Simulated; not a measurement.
# Preparing NbPO5 (P4/nmm) as a host crystal

Before any defect goes in: NbPO5 (P4/nmm) at rest, and how it screens a charge.

Main program and level: unnamed code; plane-wave PAW DFT, PBEsol; relaxation of the host's cell and atoms, in the first sound run; inputs show where later runs differ.

**1. Set-up**

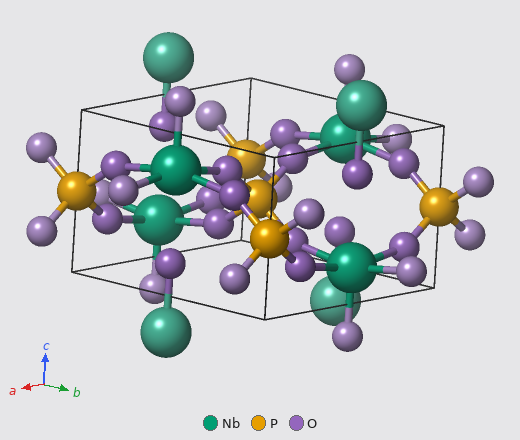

The cell as given, from a free direction (niobium teal, phosphorus orange, oxygen purple). Some periodic images of atoms are drawn too.

**2. Host cell relaxation**

Cell and atoms are relaxed together, until forces and stress fall under their thresholds.

Contents of cell/input.yaml:

```yaml
crystal:
  lattice:
    - [6.513189, 0.0, 0.0]
    - [0.0, 6.513189, 0.0]
    - [0.0, 0.0, 4.213442]
  atoms:
    - { symbol: Nb, position: [0.5, 0.0, 0.223491] }
    - { symbol: Nb, position: [0.0, 0.5, 0.776509] }
    - { symbol: P, position: [0.0, 0.0, 0.5] }
    - { symbol: P, position: [0.5, 0.5, 0.5] }
    - { symbol: O, position: [0.0, 0.806536, 0.710233] }
    - { symbol: O, position: [0.0, 0.193464, 0.710233] }
    - { symbol: O, position: [0.0, 0.5, 0.199646] }
    - { symbol: O, position: [0.5, 0.0, 0.800354] }
    - { symbol: O, position: [0.693464, 0.5, 0.710233] }
    - { symbol: O, position: [0.306536, 0.5, 0.710233] }
    - { symbol: O, position: [0.193464, 0.0, 0.289767] }
    - { symbol: O, position: [0.5, 0.306536, 0.289767] }
    - { symbol: O, position: [0.5, 0.693464, 0.289767] }
    - { symbol: O, position: [0.806536, 0.0, 0.289767] }
basis:
  ecutwfc: 420
  xc_grid: 2
hamiltonian:
  xc: pbesol
kpoints:
  mp_grid: { grid: [5, 5, 7] }
scf:
  occupations: { method: fixed }
  max_iter: 100
relax:
  f_tol: 0.005
  max_steps: 60
  cell: {}
output:
  forces: true
  stress: true
checkpoint:
  write: "../cell.run"
  compress: false
  write_wavefunctions: false
  write_every: 100000
```

Run with:

```
$ dft run input.yaml --threads 8 --pin off --max-ram 14131MiB --backend cpu --events-out ev --progress --plain --runs-dir out
```

Numbers of over 12 decimals in the logs are rounded to 6 here.

Log:

```text
[... repeated set-up lines and file paths are left out, and long positions are rounded to six places ...]
Engine: dft, aarch64-unknown-linux-gnu
Pseudopotentials: kind: paw
Pseudopotential: Nb, paw, valence charge 13, recommended cutoff 420 eV (normal), Nb.paw
Pseudopotential: P, paw, valence charge 5, recommended cutoff 420 eV (normal), P.paw
Pseudopotential: O, paw, valence charge 6, recommended cutoff 420 eV (normal), O.paw
Functional definition: PBEsol
  exchange = pbesol_x
  correlation = pbesol_c
Crystal: 14 atoms, lattice volume = 178.741 Å³
Basis set: ecut = 420 eV, 3451 PW (Γ), exchange–correlation on 90×90×60 points (8 copies of the dense FFT grid, shifted against one another)
Bands: 62, of which v1, the nominal top of the filled ones, is band 48 counted from 1 (47 counted from 0)
Symmetry: 16 space group operations
Space group: P4/nmm (ITA 129), of the structure as read, at distance tolerance 5.6e-5 Å
k-points: 24 of 175
Non-local potential: Nb, projectors of the file, l = 0: 3, l = 1: 2, l = 2: 2, l = 3: 1
Non-local potential: P, projectors of the file, l = 0: 2, l = 1: 2, l = 2: 2
Non-local potential: O, projectors of the file, l = 0: 2, l = 1: 2, l = 2: 1
PAW form: soft (Blöchl's): semilocal exchange-correlation on the pseudo side does not see the compensation charge
PAW frozen core: Nb, regenerated for the run's functional, and the local potential with it (the file was generated under x = pbe(κ = 0.804, μ = 0.219515), c = pbe(β = 0.066725))
PAW frozen core: P, regenerated for the run's functional, and the local potential with it (the file was generated under x = pbe(κ = 0.804, μ = 0.219515), c = pbe(β = 0.066725))
PAW frozen core: O, regenerated for the run's functional, and the local potential with it (the file was generated under x = pbe(κ = 0.804, μ = 0.219515), c = pbe(β = 0.066725))
PAW one-centre angular grid: Nb, 590 points (default); XC on 64 Gauss nodes
PAW one-centre angular grid: P, 110 points (default); XC on 64 Gauss nodes
PAW one-centre angular grid: O, 110 points (default); XC on 64 Gauss nodes
Initial density: superposition of atomic densities (neutral atoms: chi_scale 0, normalization atom), corrected by the library's trained network
Initial wavefunctions: pseudopotential atomic-orbital guess
Functional: x = pbesol(κ = 0.804, μ = 0.123457), c = pbesol(β = 0.046)
SCF iter   1: F=—  HF=-16089.235831 eV  |F-HF|=—  |Δ(HF+E_count)|=         —  Δρ=1.55e-2  dr2=3.76e-1  ethr=1.77e-3  ⟨swp⟩=5.0  Hψ=5738  notcnv=0  defer=251
preconditioner: auto → Resta (q_TF=auto, 2.460 Å⁻¹)  ε∞=4.6  [insulator: Δε(μ)=2.933 eV  Ē_g=13.110 eV  n_scr=46 (ndim 8)  ℏωp=24.8 eV  f_vac=0.092  ε∞_Penn≈4.6]
SCF iter   2: F=—  HF=-16089.167836 eV  |F-HF|=—  |Δ(HF+E_count)|=   6.80e-2  Δρ=6.23e-3  dr2=7.31e-2  ethr=3.91e-4  ⟨swp⟩=2.3  Hψ=2512  notcnv=0  defer=284
SCF iter   3: F=—  HF=-16089.155579 eV  |F-HF|=—  |Δ(HF+E_count)|=   1.23e-2  Δρ=1.64e-3  dr2=4.01e-3  ethr=7.62e-5  ⟨swp⟩=3.0  Hψ=2186  notcnv=0  defer=168
automatic band count: iteration 3 solves 57 bands in place of 62: the levels show a gap, and the empty bands left out lie too high to hold charge; the band table lists the bands solved (type scf.n_extra_bands for more)
SCF iter   4: F=—  HF=-16089.155367 eV  |F-HF|=—  |Δ(HF+E_count)|=   2.12e-4  Δρ=7.60e-4  dr2=8.44e-4  ethr=4.18e-6  ⟨swp⟩=2.8  Hψ=2185  notcnv=0  defer=167
SCF iter   5: F=—  HF=-16089.155449 eV  |F-HF|=—  |Δ(HF+E_count)|=   8.17e-5  Δρ=2.35e-4  dr2=9.12e-5  ethr=8.80e-7  ⟨swp⟩=2.8  Hψ=2603  notcnv=0  defer=167
SCF iter   6: F=—  HF=-16089.155497 eV  |F-HF|=—  |Δ(HF+E_count)|=   4.79e-5  Δρ=4.83e-5  dr2=6.13e-6  ethr=9.50e-8  ⟨swp⟩=2.0  Hψ=2053  notcnv=0  defer=146
SCF iter   7: F=—  HF=-16089.155502 eV  |F-HF|=—  |Δ(HF+E_count)|=   4.80e-6  Δρ=1.90e-5  dr2=7.20e-7  ethr=6.39e-9  ⟨swp⟩=2.1  Hψ=2129  notcnv=0  defer=136
SCF iter   8: F=-16089.155502 eV  HF=-16089.155502 eV  |F-HF|=3.70e-8  |Δ(HF+E_count)|=   3.91e-7  Δρ=3.26e-6  dr2=2.24e-8  ethr=1.04e-10  ⟨swp⟩=5.8  Hψ=5391  notcnv=0
SCF 1 converged in 8 iterations: F = -16089.155502 eV  dr2 = 2.24e-8
  greatest PAW one-centre occupation: 0.998 electrons in one spin orbital (limit 2), on the Nb atom at site 1 (counted from 0), in its partial waves of l = 0
relax step   1: F+E_penalty+E_count = -16089.15550222 eV  Δ(F+E_penalty+E_count) = +0.000e0 eV  max|allowed force component| = 9.678e-1 eV/Å  Δτ_max = 0.0000 Å  P = -6.669 GPa  Ω = 178.741 Å³  (8 SCF iters, dr2 threshold 1.00e-7 eV, accepted)
[... the SCF cycles and remarks between the steps are left out from here to the last step ...]
relax step   2: F+E_penalty+E_count = -16089.37091442 eV  Δ(F+E_penalty+E_count) = -2.154e-1 eV  max|allowed force component| = 4.540e-1 eV/Å  Δτ_max = 0.0620 Å  P = +0.890 GPa  Ω = 168.971 Å³  energy of the carried Pulay correction = +4.382e-2 eV  (7 SCF iters, dr2 threshold 1.40e-6 eV, accepted)
relax step   3: F+E_penalty+E_count = -16089.37214712 eV  Δ(F+E_penalty+E_count) = -1.233e-3 eV  max|allowed force component| = 8.991e-2 eV/Å  Δτ_max = 0.0226 Å  P = -0.213 GPa  Ω = 170.678 Å³  energy of the carried Pulay correction = +3.599e-2 eV  (6 SCF iters, dr2 threshold 1.40e-6 eV, accepted)
relax step   4: F+E_penalty+E_count = -16089.37433412 eV  Δ(F+E_penalty+E_count) = -2.187e-3 eV  max|allowed force component| = 9.018e-2 eV/Å  Δτ_max = 0.0035 Å  P = -0.049 GPa  Ω = 170.400 Å³  energy of the carried Pulay correction = +3.726e-2 eV  (5 SCF iters, dr2 threshold 5.05e-7 eV, accepted)
relax step   5: F+E_penalty+E_count = -16089.37746193 eV  Δ(F+E_penalty+E_count) = -3.128e-3 eV  max|allowed force component| = 3.795e-2 eV/Å  Δτ_max = 0.0058 Å  P = +0.141 GPa  Ω = 169.943 Å³  energy of the carried Pulay correction = +3.935e-2 eV  (6 SCF iters, dr2 threshold 5.08e-7 eV, accepted)
relax step   6: F+E_penalty+E_count = -16089.37762065 eV  Δ(F+E_penalty+E_count) = -1.587e-4 eV  max|allowed force component| = 1.051e-2 eV/Å  Δτ_max = 0.0020 Å  P = +0.068 GPa  Ω = 169.938 Å³  energy of the carried Pulay correction = +3.938e-2 eV  (5 SCF iters, dr2 threshold 9.00e-8 eV, accepted)
relax step   7: F+E_penalty+E_count = -16089.37728827 eV  Δ(F+E_penalty+E_count) = +3.324e-4 eV  max|allowed force component| = 6.205e-3 eV/Å  Δτ_max = 0.0013 Å  P = +0.007 GPa  Ω = 170.015 Å³  energy of the carried Pulay correction = +3.902e-2 eV  (6 SCF iters, dr2 threshold 1.36e-8 eV, accepted)
relax step   8: F+E_penalty+E_count = -16089.37737830 eV  Δ(F+E_penalty+E_count) = -9.002e-5 eV  max|allowed force component| = 9.830e-4 eV/Å  Δτ_max = 0.0005 Å  P = +0.003 GPa  Ω = 169.997 Å³  energy of the carried Pulay correction = +3.911e-2 eV  (5 SCF iters, dr2 threshold 2.41e-9 eV, accepted)
relax step   9: F+E_penalty+E_count = -16089.34817694 eV  Δ(F+E_penalty+E_count) = +2.920e-2 eV  max|allowed force component| = 1.540e-3 eV/Å  Δτ_max = 0.0000 Å  P = -0.330 GPa  Ω = 169.997 Å³  stress off target by 4.14e-1 GPa  SCF on the basis re-selected at this cell (its energy is not comparable with the rows above)  (7 SCF iters)
relax step  10: F+E_penalty+E_count = -16089.34825922 eV  Δ(F+E_penalty+E_count) = -8.229e-5 eV  max|allowed force component| = 6.590e-3 eV/Å  Δτ_max = 0.0004 Å  P = -0.289 GPa  Ω = 169.981 Å³  energy of the carried Pulay correction = +7.345e-5 eV  (3 SCF iters, dr2 threshold 4.30e-7 eV, accepted)
relax step  11: F+E_penalty+E_count = -16089.35295046 eV  Δ(F+E_penalty+E_count) = -4.691e-3 eV  max|allowed force component| = 6.925e-2 eV/Å  Δτ_max = 0.0143 Å  P = +0.126 GPa  Ω = 168.972 Å³  energy of the carried Pulay correction = +4.661e-3 eV  (6 SCF iters, dr2 threshold 4.00e-7 eV, accepted)
relax step  12: F+E_penalty+E_count = -16089.35197717 eV  Δ(F+E_penalty+E_count) = +9.733e-4 eV  max|allowed force component| = 6.066e-3 eV/Å  Δτ_max = 0.0058 Å  P = +0.008 GPa  Ω = 169.332 Å³  energy of the carried Pulay correction = +3.034e-3 eV  (6 SCF iters, dr2 threshold 3.89e-7 eV, accepted)
relax step  13: F+E_penalty+E_count = -16089.35185011 eV  Δ(F+E_penalty+E_count) = +1.271e-4 eV  max|allowed force component| = 1.999e-3 eV/Å  Δτ_max = 0.0007 Å  P = +0.003 GPa  Ω = 169.362 Å³  energy of the carried Pulay correction = +2.901e-3 eV  (6 SCF iters, dr2 threshold 2.30e-9 eV, accepted)
iter 1 solved again at ethr=2.92e-7 eV; its pass at ethr=3.10e-3 eV (dr2=2.80e-4 eV) is discarded
SCF iter   1: F=—  HF=-16089.349149 eV  |F-HF|=—  |Δ(HF+E_count)|=         —  Δρ=3.90e-5  dr2=3.58e-7  ethr=2.92e-7  ⟨swp⟩=3.8  Hψ=9535  notcnv=0  defer=287
SCF iter   2: F=—  HF=-16089.349104 eV  |F-HF|=—  |Δ(HF+E_count)|=   4.55e-5  Δρ=1.87e-5  dr2=8.45e-8  ethr=3.73e-10  ⟨swp⟩=3.1  Hψ=3022  notcnv=0  defer=286
SCF iter   3: F=—  HF=-16089.349104 eV  |F-HF|=—  |Δ(HF+E_count)|=   1.61e-7  Δρ=5.40e-6  dr2=1.13e-8  ethr=8.80e-11  ⟨swp⟩=2.2  Hψ=2072  notcnv=0  defer=286
SCF iter   4: F=—  HF=-16089.349104 eV  |F-HF|=—  |Δ(HF+E_count)|=   1.10e-8  Δρ=9.91e-7  dr2=1.14e-9  ethr=1.18e-11  ⟨swp⟩=2.0  Hψ=2177  notcnv=0  defer=284
SCF iter   5: F=—  HF=-16089.349104 eV  |F-HF|=—  |Δ(HF+E_count)|=  2.36e-11  Δρ=4.01e-7  dr2=1.82e-10  ethr=1.19e-12  ⟨swp⟩=2.1  Hψ=2076  notcnv=0  defer=284
SCF iter   6: F=-16089.349104 eV  HF=-16089.349104 eV  |F-HF|=0.00e0  |Δ(HF+E_count)|=  1.27e-11  Δρ=1.19e-7  dr2=1.09e-11  ethr=1.00e-12  ⟨swp⟩=4.6  Hψ=4511  notcnv=0
SCF 14 converged in 6 iterations: F = -16089.349104 eV  dr2 = 1.09e-11
relax step  14: F+E_penalty+E_count = -16089.34910413 eV  Δ(F+E_penalty+E_count) = +2.746e-3 eV  max|allowed force component| = 2.080e-3 eV/Å  Δτ_max = 0.0000 Å  P = -0.015 GPa  Ω = 169.362 Å³  stress off target by 3.40e-2 GPa  SCF on the basis re-selected at this cell (its energy is not comparable with the rows above)  (6 SCF iters)
basis re-selected at this cell: Δ(F+E_penalty+E_count) = +2.746e-3 eV, ΔP = -0.018 GPa vs the last step (what re-selecting the basis moved, of the pressure what is left beyond the Pulay correction that the steps carried, after the strain that the cell walked [...]
SCF converged after 6 iterations
Free energy (F): -16089.349104 eV
Harris-Foulkes:  -16089.349104 eV  (|F-HF|=0.00e0)
Internal energy: -16089.349104 eV  (E = F + TS)
E sigma→0 (E₀):  -16089.349104 eV
Fermi energy:    5.596614 eV
--- Per-component energies (eV) ---
  E_band       = -607.228687
  E_kinetic    = 2703.615836
  E_local      = -6445.109162  (includes V_loc(G=0)·N_el)
  E_nonlocal   = 777.708316
  E_hartree    = 2214.675161
  E_xc         = -1200.340316
  E_vxc        = -1481.909355  (∫ρ·V_xc dr)
  E_paw        = -8668.043258  (= ΣΔE_a)
  E_vpaw       = -590.909266  (= ΣTr[D̂ρ^β])
  E_aug_tail   = 0.024733  (compensation charges beyond the density's cutoff)
  E_ewald      = -5472.702902
  E_core_change = 0.822489  (= ΣΔE_core)
  E_smearing   = -0.000000  (= −TS)
  E_closure    = 0.000000  (closes the sum)
  Σ components = -16089.349104   (vs F -16089.349104, Δ=0.00e0)
--- Forces (eV/Å), atoms counted from 1 ---
  atom   1  Nb     0.00000000     0.00000000    -0.00207955
  atom   2  Nb     0.00000000     0.00000000     0.00207955
  atom   3  P      0.00000000     0.00000000    -0.00000000
  atom   4  P      0.00000000     0.00000000    -0.00000000
  atom   5  O     -0.00000000    -0.00012695     0.00046107
  atom   6  O      0.00000000     0.00012695     0.00046107
  atom   7  O      0.00000000     0.00000000    -0.00173997
  atom   8  O      0.00000000     0.00000000     0.00173997
  atom   9  O      0.00012695    -0.00000000     0.00046107
  atom  10  O     -0.00012695     0.00000000     0.00046107
  atom  11  O      0.00012695    -0.00000000    -0.00046107
  atom  12  O     -0.00000000    -0.00012695    -0.00046107
  atom  13  O      0.00000000     0.00012695    -0.00046107
  atom  14  O     -0.00012695     0.00000000    -0.00046107
  max |Σ_I F_I| component: 2.17e-17 eV/Å
--- Stress (GPa, compression-positive) ---
       -0.005757       0.000000       0.000000
        0.000000      -0.005757       0.000000
        0.000000       0.000000      -0.034008
  P = ⅓ Tr σ = -0.0152 GPa (-0.152 kbar)
--- Relaxed structure (12 steps of the walk, 12 accepted, 2 SCFs on fresh bases) ---
  F+E_penalty+E_count = -16089.34910413 eV   max|allowed force component| = 2.080e-3 eV/Å   (the final SCF, on the basis selected at the relaxed cell)
  cell:  # Å, volume = 169.3616 Å³
    - [6.448344, 0, 0.0]
    - [0, 6.448344, 0.0]
    - [0.0, 0.0, 4.073039]
  atoms:
    - { symbol: Nb, position: [0.5, 0, 0.221414] }
    - { symbol: Nb, position: [0, 0.5, 0.778586] }
    - { symbol: P, position: [0, 0, 0.5] }
    - { symbol: P, position: [0.5, 0.5, 0.5] }
    - { symbol: O, position: [0, 0.804916, 0.716305] }
    - { symbol: O, position: [0, 0.195084, 0.716305] }
    - { symbol: O, position: [0, 0.5, 0.212899] }
    - { symbol: O, position: [0.5, 0, 0.787101] }
    - { symbol: O, position: [0.695084, 0.5, 0.716305] }
    - { symbol: O, position: [0.304916, 0.5, 0.716305] }
    - { symbol: O, position: [0.195084, 0, 0.283695] }
    - { symbol: O, position: [0.5, 0.304916, 0.283695] }
    - { symbol: O, position: [0.5, 0.695084, 0.283695] }
    - { symbol: O, position: [0.804916, 0, 0.283695] }
```

Run time: 26 s. Hardware: 8 threads of Arm Neoverse V2, shared host; peak memory 0.88 GiB.

Relaxation path:

| step | energy less that of the first step (eV) | largest force component (eV/Å) | pressure (GPa) | volume (Å³) |
| --- | --- | --- | --- | --- |
| 1 | 0.0000 | 0.9678 | -6.67 | 178.74 |
| 2 | -0.2154 | 0.4540 | 0.89 | 168.97 |
| 3 | -0.2166 | 0.0899 | -0.21 | 170.68 |
| 4 | -0.2188 | 0.0902 | -0.05 | 170.40 |
| 5 | -0.2220 | 0.0379 | 0.14 | 169.94 |
| 6 | -0.2221 | 0.0105 | 0.07 | 169.94 |
| 7 | -0.2218 | 0.0062 | 0.01 | 170.02 |
| 8 | -0.2219 | 0.0010 | 0.00 | 170.00 |
| 9 | -0.1927 | 0.0015 | -0.33 | 170.00 |
| 10 | -0.1928 | 0.0066 | -0.29 | 169.98 |
| 11 | -0.1974 | 0.0693 | 0.13 | 168.97 |
| 12 | -0.1965 | 0.0061 | 0.01 | 169.33 |
| 13 | -0.1963 | 0.0020 | 0.00 | 169.36 |
| 14* | -0.1936 | 0.0021 | -0.02 | 169.36 |

Relaxation steps marked * repeat the geometry before them on a plane-wave basis chosen anew for their cell, so energy and pressure can jump there. The log counts 2 steps on a newly chosen plane-wave basis, not all of them marked here; energy and pressure can jump at such steps.

Forces are held to the 16 operations that the run works with; a distortion that breaks them can't arise in this run.

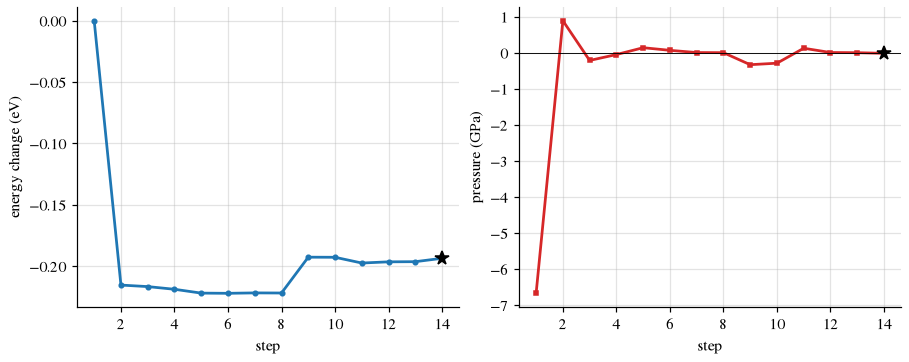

Energy and pressure along the relaxation. Stars mark steps on a basis chosen anew.

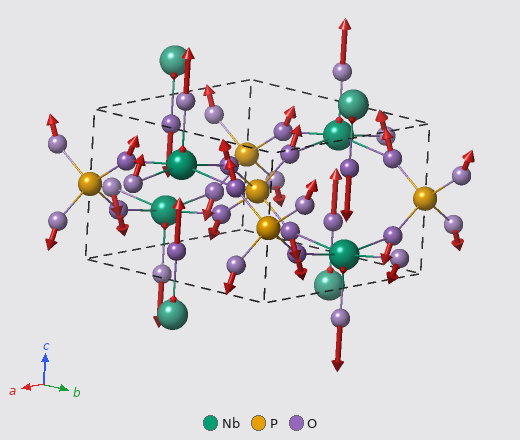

Displacements in the relaxation, exaggerated, measured against the changing cell; the longest in the cell stands for 0.05 Å. Some periodic images of atoms are drawn too.

| conventional cell, symmetrised | before | after | change |
| --- | --- | --- | --- |
| a (Å) | 6.513 | 6.448 | -1.0 % |
| b (Å) | 6.513 | 6.448 | -1.0 % |
| c (Å) | 4.213 | 4.073 | -3.3 % |
| volume (Å³/atom) | 12.77 | 12.10 | -5.2 % |

The atoms that moved most (Å, as changes of fractional coordinates times the final cell):

| atom | dx | dy | dz | length |
| --- | --- | --- | --- | --- |
| O7 | 0.000 | 0.000 | 0.054 | 0.054 |
| O8 | 0.000 | 0.000 | -0.054 | 0.054 |
| O13 | 0.000 | 0.010 | -0.025 | 0.027 |
| O9 | 0.010 | 0.000 | 0.025 | 0.027 |
| O6 | 0.000 | 0.010 | 0.025 | 0.027 |
| O11 | 0.010 | 0.000 | -0.025 | 0.027 |
| O10 | -0.010 | 0.000 | 0.025 | 0.027 |
| O5 | 0.000 | -0.010 | 0.025 | 0.027 |

This step gave:

```
pressure : -0.01517 GPa
```

The relaxation ends with a largest force component of 0.0021 eV/Å and a pressure of -0.02 GPa.

(Part 1 of 3 ends here.)

[Logs are printed without paths, hosts, clocks, repeated set-up lines and the standing remarks that a program may print on its own settings, such as how far it seeks lower states.]

[Hosts, paths, dates, database ids (printed as entryN), source tags and the programs' standing remarks are cut or masked in the printed files.]

[Runs of the host that timed out are not shown.]

[For some hosts the program warned that the k-mesh of the response run may be too coarse for force constants and the static dielectric constant; such warnings are not always shown.]
